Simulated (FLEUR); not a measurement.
# Magnetic state of MnFeAs from several starts, part 3 of 3

Does MnFeAs prefer parallel or opposed moments?

FLEUR MaX-R8.1; LDA (VWN); all-electron FLAPW, Dirac cores, scalar-relativistic bands.

So far, largest spin moment in the muffin-tin sphere (μB): step 2 (start 1: ferro ++++) 3.25; step 4 (start 3: ferri +-++) 3.33.

## (7) Spin–orbit coupling, moments along [001]

Level of this step: LDA (VWN); all-electron FLAPW, Dirac cores, scalar-relativistic bands with spin-orbit coupling (FLEUR).

Spin–orbit coupling ties the spins to the lattice and lets orbital moments form.

A new self-consistent run of the start ferri +-++, with the moments along z.

Input file inp.xml:

```
<?xml version="1.0" encoding="UTF-8" standalone="no"?>
<fleurInput fleurInputVersion="0.39">
   <comment>
      MnFeAs
   </comment>
   <calculationSetup>
      <cutoffs Kmax="3.69" Gmax="11.1" GmaxXC="11.1" numbands="212"/>
      <scfLoop itmax="90" minDistance="0.00002" maxIterBroyd="15" imix="Anderson" alpha="0.05" precondParam="0.0" spinf="2.0" sdNocoIR="T"/>
      <coreElectrons ctail="T" frcor="F" kcrel="0" coretail_lmax="0"/>
      <xcFunctional name="vwn" relativisticCorrections="F"/>
      <magnetism jspins="2"/>
      <soc l_soc="T" theta="0.0" phi="0.0" spav="F"/>
      <expertModes spex="0" secvar="F"/>
      <geometryOptimization l_f="F" forcealpha="1.0" forcemix="BFGS" epsdisp="0.00001" epsforce="0.00001"/>
      <ldaU l_linMix="F" mixParam="0.05" spinf="1.0"/>
   </calculationSetup>
   <cell>
      <bzIntegration valenceElectrons="92.0" mode="hist" fermiSmearingEnergy="0.00110248">
         <kPointListSelection listName="default-1"/>
         <xi:include xmlns:xi="http://www.w3.org/2001/XInclude" href="kpts.xml"> </xi:include>
      </bzIntegration>
      <xi:include xmlns:xi="http://www.w3.org/2001/XInclude" href="sym.xml"> </xi:include>
      <bulkLattice scale="1.0">
         <bravaisMatrix>
            <row-1>    7.0730559117653398     0.0000000000000000     0.0000000000000000</row-1>
            <row-2>    0.0000000000000000     7.0730559117653398     0.0000000000000000</row-2>
            <row-3>    0.0000000000000000     0.0000000000000000    11.3283411991396186</row-3>
         </bravaisMatrix>
      </bulkLattice>
   </cell>
   <atomSpecies>
      <species name="Manganese 3.502" element="Mn" atomicNumber="25">
         <mtSphere radius="2.38" gridPoints="787" logIncrement="0.015"/>
         <atomicCutoffs lmax="8" lnonsphr="6"/>
         <electronConfig flipSpins="F">
            <coreConfig>(1s1/2) (2s1/2) (2p1/2) (2p3/2)</coreConfig>
            <valenceConfig>(3s1/2) (3p1/2) (3p3/2) (4s1/2) (3d3/2) (3d5/2)</valenceConfig>
            <stateOccupation state="(3d3/2)" spinUp="1.251" spinDown="0.749"/>
            <stateOccupation state="(3d5/2)" spinUp="3.0" spinDown="0.0"/>
         </electronConfig>
         <energyParameters s="4" p="4" d="3" f="4"/>
         <lo type="SCLO" l="0" n="3" eDeriv="0"/>
         <lo type="SCLO" l="1" n="3" eDeriv="0"/>
      </species>
      <species name="Manganese -3.502" element="Mn" atomicNumber="25">
         <mtSphere radius="2.38" gridPoints="787" logIncrement="0.015"/>
         <atomicCutoffs lmax="8" lnonsphr="6"/>
         <electronConfig flipSpins="F">
            <coreConfig>(1s1/2) (2s1/2) (2p1/2) (2p3/2)</coreConfig>
            <valenceConfig>(3s1/2) (3p1/2) (3p3/2) (4s1/2) (3d3/2) (3d5/2)</valenceConfig>
            <stateOccupation state="(3d3/2)" spinUp="0.749" spinDown="1.251"/>
            <stateOccupation state="(3d5/2)" spinUp="0.0" spinDown="3.0"/>
         </electronConfig>
         <energyParameters s="4" p="4" d="3" f="4"/>
         <lo type="SCLO" l="0" n="3" eDeriv="0"/>
         <lo type="SCLO" l="1" n="3" eDeriv="0"/>
      </species>
      <species name="Iron (Fe) 2.801" element="Fe" atomicNumber="26">
         <mtSphere radius="2.22" gridPoints="735" logIncrement="0.017"/>
         <atomicCutoffs lmax="8" lnonsphr="6"/>
         <electronConfig flipSpins="F">
            <coreConfig>(1s1/2) (2s1/2) (2p1/2) (2p3/2)</coreConfig>
            <valenceConfig>(3s1/2) (3p1/2) (3p3/2) (4s1/2) (3d3/2) (3d5/2)</valenceConfig>
            <stateOccupation state="(3d3/2)" spinUp="1.4005" spinDown="0.9995"/>
            <stateOccupation state="(3d5/2)" spinUp="3.0" spinDown="0.6"/>
         </electronConfig>
         <energyParameters s="4" p="4" d="3" f="4"/>
         <lo type="SCLO" l="0" n="3" eDeriv="0"/>
         <lo type="SCLO" l="1" n="3" eDeriv="0"/>
      </species>
      <species name="Arsenic (As)" element="As" atomicNumber="33">
         <mtSphere radius="2.22" gridPoints="735" logIncrement="0.017"/>
         <atomicCutoffs lmax="8" lnonsphr="6"/>
         <electronConfig flipSpins="F">
            <coreConfig>(1s1/2) (2s1/2) (2p1/2) (2p3/2) (3s1/2) (3p1/2) (3p3/2)</coreConfig>
            <valenceConfig>(4s1/2) (3d3/2) (3d5/2) (4p1/2) (4p3/2)</valenceConfig>
            <stateOccupation state="(4p1/2)" spinUp="0.500000" spinDown="0.500000"/>
            <stateOccupation state="(4p3/2)" spinUp="1.000000" spinDown="1.000000"/>
         </electronConfig>
         <energyParameters s="4" p="4" d="3" f="4"/>
      </species>
   </atomSpecies>
   <atomGroups>
      <atomGroup species="Manganese 3.502">
         <relPos label="                   1">.0000000000 1.000/2.000 .3293000000</relPos>
         <force calculate="T" relaxXYZ="TTT"/>
      </atomGroup>
      <atomGroup species="Manganese -3.502">
         <relPos label="                   2">1.000/2.000 .0000000000 -.3293000000</relPos>
         <force calculate="T" relaxXYZ="TTT"/>
      </atomGroup>
      <atomGroup species="Iron (Fe) 2.801">
         <relPos label="                   3">.0000000000 .0000000000 .0000000000</relPos>
         <relPos label="                   4">1.000/2.000 1.000/2.000 .0000000000</relPos>
         <force calculate="T" relaxXYZ="TTT"/>
      </atomGroup>
      <atomGroup species="Arsenic (As)">
         <relPos label="                   5">.0000000000 1.000/2.000 -.2540000000</relPos>
         <force calculate="T" relaxXYZ="TTT"/>
      </atomGroup>
      <atomGroup species="Arsenic (As)">
         <relPos label="                   6">1.000/2.000 .0000000000 .2540000000</relPos>
         <force calculate="T" relaxXYZ="TTT"/>
      </atomGroup>
   </atomGroups>
   <output dos="F" band="F" slice="F">
      <bandDOS minEnergy="-.5*Htr" maxEnergy="0.5*Htr" sigma="0.015" storeEVData="T"/>
      <plotting iplot="0" polar="F">
         <plot TwoD="T" vec1="  1.0  0.0  0.0" vec2="  0.0  1.0  0.0" vec3="  0.0  0.0  1.0" zero="  0.0  0.0  0.0" file="plot"/>
      </plotting>
      <moessbauerParams electricFieldGradient="F" isomerShift="F" coreHyperfine="F" valenceHyperfine="F"/>
   </output>
</fleurInput>
```

Input file crystal.txt:

```
MnFeAs
&input film=F cartesian=F /
3.74290000000  0.00000000000  0.00000000000
0.00000000000  3.74290000000  0.00000000000
0.00000000000  0.00000000000  5.99470000000
1.8897261246
1.0 1.0 1.0

6
25 0.00000000000  0.50000000000  0.32930000000 : 3.502
25 0.50000000000  0.00000000000  0.67070000000 : -3.502
26 0.00000000000  0.00000000000  0.00000000000 : 2.801
26 0.50000000000  0.50000000000  0.00000000000 : 2.801
33 0.00000000000  0.50000000000  0.74600000000
33 0.50000000000  0.00000000000  0.25400000000

&soc 0.0000000 0.0000000 /
&kpt div1=8 div2=8 div3=8 gamma=T /
```

On the command line:

```bash
$ OMP_NUM_THREADS=1 inpgen -f crystal.txt > inpgen.log  # inp.xml is then edited as shown
$ OMP_NUM_THREADS=1 mpirun -n 4 fleur_MPI > fleur.log
```

Log:

```text
[banner, memory and clock lines left out]
Welcome to FLEUR        (www.flapw.de)
      MaX-Release 8.1          (www.max-centre.eu)

 ========== k-point set info ==========
 Selected k-point list: default-1
 k-point list type: mesh
 8 x 8 x 8
 Number of k points: 144

 [... set-up left out ...]
 Iteration:     1   Distance:      28.30731241 me/bohr^3
 Iteration:     2   Distance:      12.31852412 me/bohr^3
 Iteration:     3   Distance:       9.87460535 me/bohr^3
 Iteration:     4   Distance:       7.47052916 me/bohr^3
 Iteration:     5   Distance:       5.63329520 me/bohr^3
 Iteration:     6   Distance:       3.83589325 me/bohr^3
 Iteration:     7   Distance:       3.11300125 me/bohr^3
 Iteration:     8   Distance:       2.70733194 me/bohr^3
 Iteration:     9   Distance:       2.80400419 me/bohr^3
 Iteration:    10   Distance:       2.68479203 me/bohr^3
[... 36 iterations left out ...]
 Iteration:    47   Distance:       0.00011190 me/bohr^3
 Iteration:    48   Distance:       0.00009164 me/bohr^3
 Iteration:    49   Distance:       0.00008095 me/bohr^3
 Iteration:    50   Distance:       0.00006523 me/bohr^3
 Iteration:    51   Distance:       0.00005513 me/bohr^3
 Iteration:    52   Distance:       0.00004298 me/bohr^3
 Iteration:    53   Distance:       0.00003660 me/bohr^3
 Iteration:    54   Distance:       0.00002813 me/bohr^3
 Iteration:    55   Distance:       0.00002415 me/bohr^3
 Iteration:    56   Distance:       0.00000945 me/bohr^3

 ********************************************************************
 Run finished successfully
 Stop message:
   all done
 ********************************************************************

--- out.xml (last complete iteration) ---
<iteration numberForCurrentRun="   56" overallNumber="   56">
         [... left out ...]
         <bandgap value="0.0000000000" units="eV"/>
         <sumValenceSingleParticleEnergies value="-67.7765001934" units="Htr"/>
         <FermiEnergy value="0.3590552286" units="Htr"/>
         [... left out ...]
         <magneticMomentsInMTSpheres units="muBohr">
            <globalMagMoment atomType="1" vec="0.00000   0.00000   3.32653"/>
            <globalMagMoment atomType="2" vec="0.00000   0.00000  -3.22904"/>
            <globalMagMoment atomType="3" vec="0.00000   0.00000   0.78569"/>
            <globalMagMoment atomType="4" vec="0.00000   0.00000  -0.01894"/>
            <globalMagMoment atomType="5" vec="0.00000   0.00000  -0.01269"/>
         </magneticMomentsInMTSpheres>
         <orbitalMomentsInMTSpheres units="muBohr">
            <globalMagMoment atomType="1" vec="0.00000   0.00000   0.02151"/>
            <globalMagMoment atomType="2" vec="0.00000   0.00000  -0.03585"/>
            <globalMagMoment atomType="3" vec="0.00000   0.00000   0.01621"/>
            <globalMagMoment atomType="4" vec="0.00000   0.00000   0.00054"/>
            <globalMagMoment atomType="5" vec="0.00000   0.00000   0.00027"/>
         </orbitalMomentsInMTSpheres>
         [... left out ...]
         <totalEnergy value="    -9370.4104562797" units="Htr">
            <sumOfEigenvalues value="    -5406.4634497214">
               <coreElectrons value="-5338.6869495279"/>
               <valenceElectrons value="-67.7765001934"/>
            </sumOfEigenvalues>
         [... left out ...]
            <freeEnergy value="-9370.4110677297"/>
            <extrapolationTo0K value="-9370.4107620047"/>
         </totalEnergy>
         <densityConvergence units="me/bohr^3">
            <chargeDensity spin="1" distance="0.0000068234"/>
            <chargeDensity spin="2" distance="0.0000057550"/>
            <overallChargeDensity distance="0.0000094501"/>
            <spinDensity distance="0.0000083697"/>
         </densityConvergence>
      </iteration>
```

The job ended after 57 min (4 MPI ranks of Arm Neoverse V1, shared host; peak memory 1.5 GiB; 3.8 h of CPU time).

Spin moment in the muffin-tin sphere by atom:

```
atom  spin moment in the muffin-tin sphere (μB)
 Mn1                                       3.33
 Mn2                                      -3.23
 Fe3                                       0.79
 Fe4                                       0.79
 As5                                      -0.02
 As6                                      -0.01
```

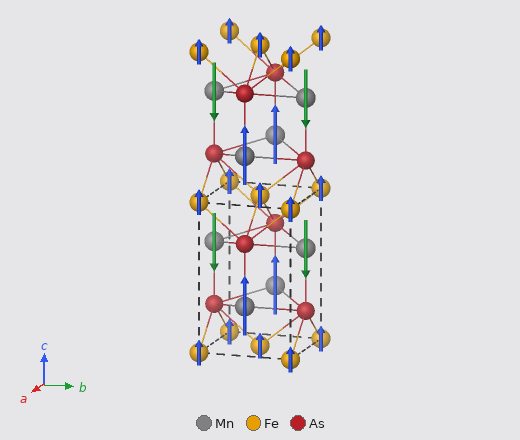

Spin moment in the muffin-tin sphere as arrows, the longest 3.33 μB. Up and down stand for the sign. Arrows give size and sign along the axis of quantisation, drawn up and down the page. Each arrow also spans its atom, so small moments look longer than they are. The two directions have two colours. 1×1×2 cells are drawn. Some periodic images of atoms are drawn too.

This step gave:

- free energy: -254981.8748 eV
- program's band gap on this mesh (in a metal only a level spacing): 0 eV
- magnetization: 1.647 μB
- final state: ferrimagnetic
- orbital moment along the spin: 0.02151 μB

Orbital moment in the sphere, along the spin axis by atom:

```
atom  orbital moment in the sphere, along the spin axis (μB)
 Mn1                                                  0.0215
 Mn2                                                 -0.0358
 Fe3                                                  0.0162
 Fe4                                                  0.0162
 As5                                                  0.0005
 As6                                                  0.0003
```

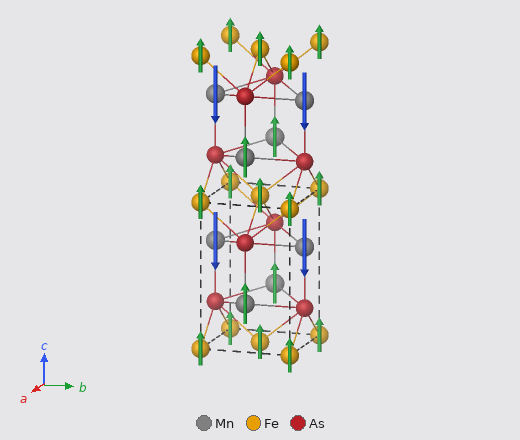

Orbital moment in the sphere, along the spin axis as arrows, the longest 0.0358 μB. Up and down stand for the sign. Arrows give size and sign along the axis of quantisation, drawn up and down the page. The two directions have two colours. 1×1×2 cells are drawn. Some periodic images of atoms are drawn too.

## (8) Summary of results

```yaml
lowest_state_found: ferrimagnetic (typed ferri +-++)
largest_site_spin_moment: 3.33 μB
next_finished_state: ferromagnetic, with opposed induced moments, 7.75 meV a seeded atom higher
energy_gained_by_spin_polarisation: 343 meV a seeded atom
orbital_moment_on_the_atom_of_largest_spin_along_its_spin_spin_orbit_run: 0.0215 μB
```

In words: The lowest state found is ferrimagnetic, reached from the start ferri +-++, with moments up to 3.33 μB. The next finished state costs 7.8 meV a seeded atom. Forming the largest moments gains far more than ordering them, so they should outlast the ordering temperature. 1 start gave no converged result and is missing from the ranking; where cut off, the energy had nearly settled 9.1 meV a seeded atom over the lowest. On the atom of largest spin the orbital moment is almost quenched. This is the lowest of 3 finished starts, no proof of the ground state. With 4 seeded atoms in the first cell, sign patterns within that cell may remain untried.

[Logs and program files are shortened in this print: banners, set-up blocks, solver, clock and traceback lines can be left out without a mark of their own.]

[Logs are printed without paths, hosts, clocks, repeated set-up lines and the standing remarks that a program may print on its own settings, such as how far it seeks lower states.]

[Hosts, paths, dates, database ids (printed as entryN), source tags and the programs' standing remarks are cut or masked in the printed files.]

[Where a cell is said to come from a database of computed structures, the database is the Materials Project.]
